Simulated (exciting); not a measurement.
# X-ray absorption near the La L₃ edge of LaF₃: the core exciton

LaF₃, cubic, space group Fm3̄m (No. 225), a = 5.863 Å. The absorbing La atom has 14 F at 2.54 to 2.93 Å as nearest neighbours. The La L₃ edge comes from the Bethe–Salpeter equation on LDA bands in exciting, an all-electron program, with 32 empty bands on 3 × 3 × 3 k-points and a Lorentzian half width of 1.71 eV. The curves differ in how much of the interaction between the excited electron and the core hole they keep.

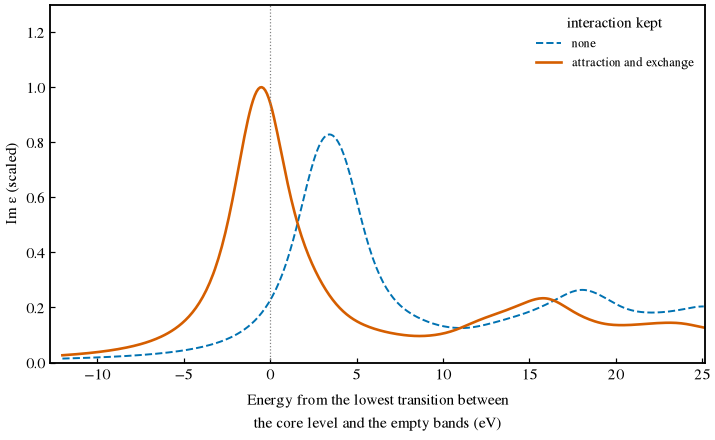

In the range drawn the curve without any interaction is highest at 3.4 eV, the one with the full interaction at −0.5 eV. Of the absorption drawn, the part below 3 eV rises from 28 to 59 %: the attraction between the electron and the hole moves weight down. The maximum at −0.5 eV lies under the onset: there the electron is bound to the core hole. On 27 k-points such energies aren't converged. With 27 k-points the small features at higher energy aren't all real. The run says nothing on whether this crystal structure is the stable one.

Unless a measurement is named, the values are calculated.

Wall times in the study that this comes from, which may hold more runs than are used here (exciting, LDA, LAPW, LaF3, 4 atoms), on shared hosts:

| run | k-mesh | empty bands | hardware | runs | wall time |
| --- | --- | --- | --- | --- | --- |
| SCF | 4×4×4 | – | 2 MPI ranks of Arm Neoverse V1 | 2 | 27 to 28 s each |
| core-level BSE | 3×3×3 | 32 | 2 MPI ranks of Arm Neoverse V1 | 1 | 14 min |
| independent-particle core spectrum, from stored matrix elements | 3×3×3 | 32 | 2 threads of Arm Neoverse V1 | 1 | 3 s |

Each time is that of one step. Some steps read the files of earlier runs, which need not all be listed here.
